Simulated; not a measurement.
# The complex V_Al-V_O in Al2O3 (R-3c) at charge −2, part 2 of 2

Wanted: the geometry of V_Al-V_O at charge −2 in Al2O3 (R-3c), and the states that it brings. We take a cell of 80 host atoms with 1 Al and 1 O taken out.

Plane-wave PAW DFT, PBEsol; relaxation and single points of a defect supercell at fixed charge in a uniform background.

So far: The structure; Relaxing the atoms, PBEsol.

## Step 2: Relaxing the atoms, PBEsol (continued)

Level of this step: plane-wave PAW DFT, PBEsol; relaxation of all atoms of a defect supercell at fixed charge in a uniform background; PAW set soft_1.

The steps of the relaxation:

```csv
step,energy less that of the first step (eV),largest force component (eV/Å)
1,0.0000,5.3017
2,-3.5865,3.4522
3,-5.1918,0.4225
4,-5.2783,0.1167
5,-5.2812,0.0199
6,-5.2812,0.0199
```

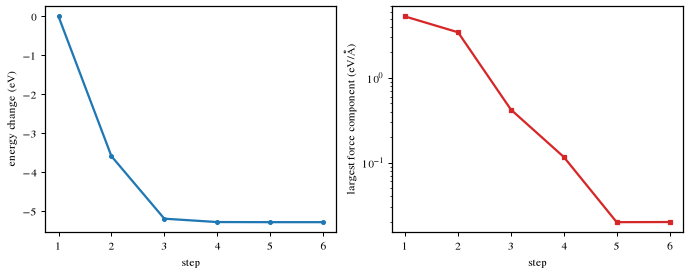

Energy and largest force along the relaxation.

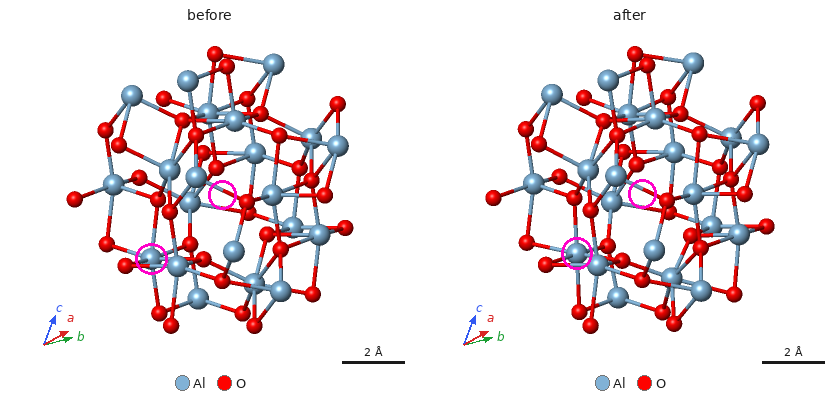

Before and after: the atoms that start within 5 Å of the centre. Al1, which moves most, is ringed if it is among them. A ring with no atom in it marks the empty centre.

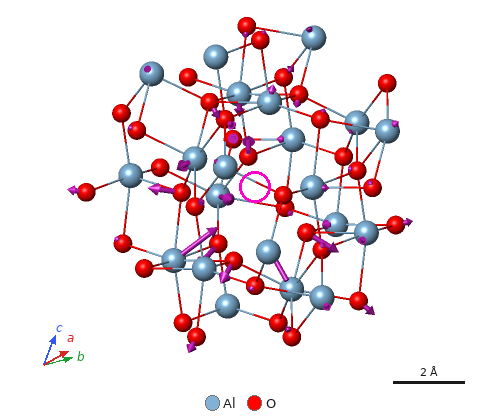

Displacements in the relaxation from the typed sites near the centre, exaggerated, the mean shift taken out; the longest in the cell stands for 0.22 Å. A ring marks the centre wherever it is empty.

The atoms that moved most (Å, from the sites as typed, ahead of the random displacement, the mean shift of all atoms taken out):

```csv
atom,dx,dy,dz,length
Al1,0.006,0.001,0.219,0.219
Al61,-0.002,-0.174,0.023,0.176
Al32,0.147,0.084,0.027,0.172
O24,-0.089,0.002,-0.121,0.151
O25,-0.036,0.131,0.054,0.147
O19,-0.092,-0.089,0.051,0.137
O17,0.057,-0.080,-0.093,0.135
O46,0.065,0.058,-0.092,0.126
```

The largest force component ends at 0.0199 eV/Å, within the tolerance of 0.02 eV/Å. The energy fell by 5.28 eV, counted from the randomly displaced start.

Neighbours of the ideal centre at the end:

```csv
atom,distance (Å)
Al51,2.236
O17,2.247
O46,2.299
O25,2.362
O19,2.370
Al40,2.495
O15,2.691
Al52,2.739
```

## Step 3: Single point on the relaxed structure

Defect states can disperse in a cell of this size, so the energy is taken again at a 2×2×2 shifted mesh, on the relaxed structure. This run also reports how far each state near the gap is spread, and the spin density at the nuclei.

The sampling is now a 2×2×2 shifted mesh.

File qm2_M1.point/input.yaml:

```yaml
crystal:
  checkpoint: "../qm2_M1.relax.run"
  host: checkpoint
total_charge: -2
basis:
  ecutwfc: 420
  xc_grid: 2
hamiltonian:
  xc: pbesol
  pseudopotentials: { kind: paw, paw: { folder: soft_1 }, xc_functional: pbe }
kpoints:
  mp_grid: { grid: [2, 2, 2], shift: [0.5, 0.5, 0.5] }
magnetization:
  spin_polarized: true
  initial_magnetization: 1
  spin_locking: { lock_magnetization: hard }
scf:
  occupations: { method: fermi_dirac, width: 0.01 }
  max_iter: 80
output:
  forces: true
  eigenvalues: true
  charged_corrections:
    epsilon: [3.29, 3.29, 3.26]
    static_epsilon: [9.66, 9.66, 11.75]
    defect_position: [0.525512, 0.35197, 0.449054]
  eigenstates: { localisation: true }
  populations: true
  efg: {}
checkpoint:
  read: "../qm2_M1.relax.run"
  write: "../qm2_M1.point.run"
  compress: false
  write_wavefunctions: false
  write_every: 100000
```

On the command line:

```console
> dft run input.yaml --threads 4 --pin off --max-ram 7536MiB --backend cpu --events-out ev --progress --plain --runs-dir out
```

Numbers of over 12 decimals in the logs are rounded to 6 here.

The program printed:

```text
[...]
crystal.checkpoint: the structure is that of <dir>, a `relax` run, at its step 6: its result, under pbesol at a charge of -2 e; 78 atoms read, 0 with a starting moment; crystal.structure_sha256 for this input is
[...]
Crystal: 78 atoms, lattice volume = 684.717 Å³
Basis set: ecut = 420 eV, 13355 PW (Γ), exchange–correlation on 144×144×144 points (8 copies of the dense FFT grid, shifted against one another)
Bands: 267, of which v1, the nominal top of the filled ones, is band 189 counted from 1 (188 counted from 0)
Symmetry: 1 space group operations
[...]
k-points: 4 of 8 (time reversal used)
[...]
Starting moments: Σ|m| = 1 μB on 78 of 78 sites; this step starts from the density that it was given
[...]
SCF iter   7: F=-42717.373716 eV  HF=-42717.373716 eV  |F-HF|=8.37e-10  |Δ(HF+E_count)|=   2.27e-8  Δρ=3.92e-7 (↑3.59e-7 ↓3.92e-7)  dr2=3.25e-9  dr2_m=8.11e-11  M=1.000 μB ∫|m|=1.028 μB  ethr=5.70e-12  ⟨swp⟩=4.0  Hψ=4999  notcnv=0
SCF 1 converged in 7 iterations: F = -42717.373716 eV  dr2 = 3.25e-9
[...]
SCF converged after 7 iterations
Stability checked in part: among states of this total moment the steps that led to this state did not find it unstable. No probe was made; neither looks for a lower state of another moment (fixed_total_moment; see scf.lower_state_search)
Magnetization: 1.0000 μB (189.0000 up, 188.0000 down)
Absolute magnetization: 1.0311 μB (∫|ρ↑−ρ↓|, with the PAW one-centre terms)
[...]
Per-site moments (μB) at R_I (Å): [(9.090574198463404e-5, 0.759713), (0.000195756, 0.763249), (0.000205454, 0.765666), [... 75 left out ...]
Free energy (F): -42717.373716 eV
[...]
Internal energy: -42717.373716 eV  (E = F + TS)
E sigma→0 (E₀):  -42717.373716 eV
Fermi energy:    10.926111 (↑ 11.931919, ↓ 9.785987) eV
[...]
--- Forces (eV/Å), atoms counted from 1 ---
  atom   1  Al     0.00153976    -0.01151277     0.00468975
  atom   2  Al    -0.00709094    -0.00916606     0.00584167
  [... 12 atoms left out ...]
  atom  15  O     -0.01049082    -0.05531068    -0.01761661
  [... 1 atom left out ...]
  atom  17  O      0.00028177     0.00441450     0.00568461
  [... 1 atom left out ...]
  atom  19  O     -0.01248950     0.01918065    -0.00836613
  [... 5 atoms left out ...]
  atom  25  O     -0.00372933    -0.00033776    -0.01010034
  [... 14 atoms left out ...]
  atom  40  Al    -0.01036736    -0.06288176    -0.02666895
  [... 5 atoms left out ...]
  atom  46  O     -0.01609347    -0.00108841     0.00622128
  [... 1 atom left out ...]
  atom  48  O     -0.01822971     0.03122023    -0.00514058
  [... 2 atoms left out ...]
  atom  51  Al    -0.00639482     0.02614593     0.03662035
  atom  52  Al    -0.01095452     0.05451940    -0.03917719
  [... 8 atoms left out ...]
  atom  61  Al     0.00821281    -0.00255689     0.00433958
  [... 17 atoms left out ...]
  max |Σ_I F_I| component: 8.48e-6 eV/Å
--- PAW observables at the nuclei: V_zz in 10²¹ V/m², potentials from the cell's mean, atoms counted from 1 ---
  [... 28 lines on atoms farther from the defect left out ...]
  atom  15  O  V_zz =    -4.238860   η = 0.3582   by run symmetry: allowed
            electrostatic potential = -624.102484 V   contact ρ = 2145.018222 e/Å³   contact ρ_s (e/Å³): all electrons +0.317320, valence +0.349441
  [... 2 lines on atoms farther from the defect left out ...]
  atom  17  O  V_zz =    -5.694100   η = 0.6403   by run symmetry: allowed
[...]
atom  19  O  V_zz =    -5.005616   η = 0.5998   by run symmetry: allowed
[...]
atom  25  O  V_zz =    -4.980913   η = 0.6436   by run symmetry: allowed
[...]
atom  40  Al V_zz =    +1.524646   η = 0.3668   by run symmetry: allowed
[...]
atom  46  O  V_zz =    -5.176654   η = 0.4572   by run symmetry: allowed
[...]
atom  48  O  V_zz =    -3.368796   η = 0.6242   by run symmetry: allowed
[...]
atom  51  Al V_zz =    +2.258826   η = 0.7646   by run symmetry: allowed
[...]
atom  52  Al V_zz =    +1.040459   η = 0.3084   by run symmetry: allowed
[...]
atom  61  Al V_zz =    -1.647503   η = 0.8830   by run symmetry: allowed
[...]
F Makov-Payne    = n/a  (the rows are of the electrons' constant alone; dft place-levels tells what screens the charge)
[...]
--- Band table (eV; the first three rows and the last of 8) ---
[...]
[... further k-points left out ...]
--- Löwdin populations: 78 sites ---
  site symbol       q [e]    m [muB]
     0     Al      1.7591     0.0003
     1     Al      1.7635     0.0009
  [... 12 atoms left out ...]
    14      O      6.7741     0.0276
  [... 1 atom left out ...]
    16      O      6.8213     0.0090
  [... 1 atom left out ...]
    18      O      6.8336     0.0024
  [... 5 atoms left out ...]
    24      O      6.8323     0.0033
  [... 14 atoms left out ...]
    39     Al      1.9208     0.3289
  [... 5 atoms left out ...]
    45      O      6.8295     0.0071
  [... 1 atom left out ...]
    47      O      6.7811     0.0139
  [... 2 atoms left out ...]
    50     Al      1.7978     0.1375
    51     Al      1.8604     0.1881
  [... 8 atoms left out ...]
    60     Al      1.7471     0.0006
  [... 17 atoms left out ...]
  spilling = 0.008245 (of n_electrons = 377.000000)
```

Run time: 1.9 min. Hardware: 4 threads of Arm Neoverse V2, shared host; peak memory 3.9 GiB; 7.3 min of CPU time.

The column dr2 measures how far the density is from self-consistency, as an energy; F and HF (Harris–Foulkes) agree once it is small.

Under PBEsol at a 2×2×2 shifted mesh the largest force component on this structure is 0.06 eV/Å.

States next to the filling edge at the first k-point, on the run's own zero (eigenstates.tsv). The participation number counts the atoms that a state is spread over, of 78; bands count from 0.

```csv
spin,band,energy (eV),occupation,participation,largest share on,share
down,182,7.026,1.00,29.1,O19,0.10
down,183,7.296,1.00,11.7,O17,0.17
down,184,7.498,1.00,6.3,O17,0.36
down,185,7.537,1.00,6.2,O46,0.36
down,186,7.662,1.00,5.2,O24,0.39
down,187,7.942,1.00,4.4,O19,0.33
down,188,11.627,0.00,9.0,Al40,0.24
down,189,13.747,0.00,72.3,Al40,0.03
down,190,14.933,0.00,55.8,Al51,0.07
down,191,15.291,0.00,12.7,Al40,0.21
down,192,15.673,0.00,30.0,Al52,0.11
up,183,7.284,1.00,11.8,O17,0.17
up,184,7.487,1.00,6.4,O17,0.36
up,185,7.527,1.00,6.6,O46,0.34
up,186,7.657,1.00,5.0,O24,0.40
up,187,7.935,1.00,4.4,O19,0.34
up,188,10.128,1.00,7.6,Al40,0.28
up,189,13.639,0.00,74.5,Al51,0.02
up,190,14.537,0.00,9.1,Al51,0.22
up,191,14.790,0.00,21.9,Al52,0.15
up,192,15.339,0.00,40.4,Al51,0.08
up,193,16.010,0.00,66.4,O63,0.03
```

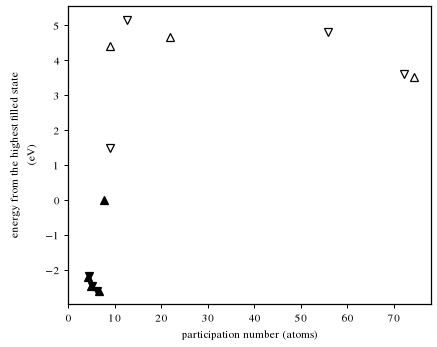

States next to the filling edge at the first k-point: energy against spread. Filled marks are occupied, open marks empty; triangles up and down are the spins.

Under PBEsol at the first k-point of a 2×2×2 shifted mesh, the highest filled state is spin up, spread over 8 of 78 atoms, and the lowest empty one, 1.50 eV above it, is spin down, spread over 9 of 78 atoms.

Valence electrons by atom (Löwdin), nearest atoms first, with the excess over far atoms of the same element, which can also hold differences between inequivalent host sites (the log counts sites from 0):

```csv
atom,distance from the centre (Å),electrons,excess
Al51,2.24,1.798,0.034
O17,2.25,6.821,0.038
O46,2.30,6.830,0.047
O25,2.36,6.832,0.049
O19,2.37,6.834,0.051
Al40,2.49,1.921,0.157
O15,2.69,6.774,-0.009
Al52,2.74,1.860,0.097
```

The atoms' spheres hold 0.28 of the 1 μB, none over 0.04 μB.

Isotropic hyperfine couplings from the contact spin densities (Fermi contact term with core polarisation, no dipolar part), the largest:

```csv
atom,isotope,distance from the centre (Å),contact spin density (e/Å³),A (MHz)
Al40,27Al,2.49,2.17,374.0
Al52,27Al,2.74,0.739,127.7
Al51,27Al,2.24,0.469,80.9
O56,17O,3.48,0.598,-53.8
O78,17O,3.28,0.527,-47.4
O15,17O,2.69,0.317,-28.5
O45,17O,3.59,0.225,-20.2
O63,17O,2.95,0.200,-17.9
Al12,27Al,5.25,0.0925,16.0
O44,17O,3.01,0.176,-15.8
```

From the caveats of place-levels on the PBEsol run of this state at a 2×2×2 shifted mesh, each cut to its opening words:

- charge −2 (1 μB): it parts from the run at its places by a charge that spreads by about 1.8 Å along one vector (1.4 Å or more is wide), by its potential at epsilon [3.29, 3.29, [...]
- charge −2 (1 μB): its displacements don't fall off away from the defect: farther atoms stand 0.02 Å off the host's places

## Step 4: Results

| Item | Value |
| --- | --- |
| charge | −2 |
| total moment | 1.00 μB, locked in the input |
| energy gained in the first finished relaxation of this state as set up | 5.28 eV, from the randomly displaced start |
| largest displacement from the ideal sites | 0.22 Å |
| atoms nearest to the centre | Al 2.24, O 2.25, O 2.30, O 2.36, O 2.37, Al 2.49 Å |
| correction by place-levels, image charge and alignment (PBEsol) | 1.69 eV |
| highest filled state at the first k-point | spin up, spread over 8 of 78 atoms |
| lowest empty state at the first k-point | 1.50 eV above it, spin down, spread over 9 of 78 atoms |
| largest contact hyperfine coupling | 374 MHz (27Al, Al40) |

At charge −2 the cell relaxes by 5.28 eV from its start (a figure that depends in part on that start) in its first finished relaxation; after the last one (PBEsol) atoms stand up to 0.22 Å from the ideal sites; at the first k-point the highest filled state is spread over 8 of 78 atoms and the lowest empty one lies 1.50 eV above it. place-levels (PBEsol) holds charge −2 at 1 μB, and puts (−1/−2) at 4.27 eV above the valence top, with a gap of 6.04 eV. The energy fell by 5.281 eV from the randomly displaced start; against the sites as typed, Al1 ends farthest off, by 0.22 Å, once the mean shift is taken out. Against a neutral run at the same places, place-levels reads the difference in charge as wide (1.82 Å where it is widest against the cell, wide from 1.36 Å); the carrier so read can be that of either run. Limits: PBEsol makes the gap too small and tends to spread out bound carriers.

[Logs are printed without paths, hosts, clocks, repeated set-up lines and the standing remarks that a program may print on its own settings, such as how far it seeks lower states.]

[Hosts, paths, dates, database ids (printed as entryN), source tags and the programs' standing remarks are cut or masked in the printed files.]

[A defect's name tells the site on which it was built; relaxed atoms can leave that site.]

[For some hosts the program warned that the k-mesh of the response run may be too coarse for force constants and the static dielectric constant; such warnings are not shown here.]
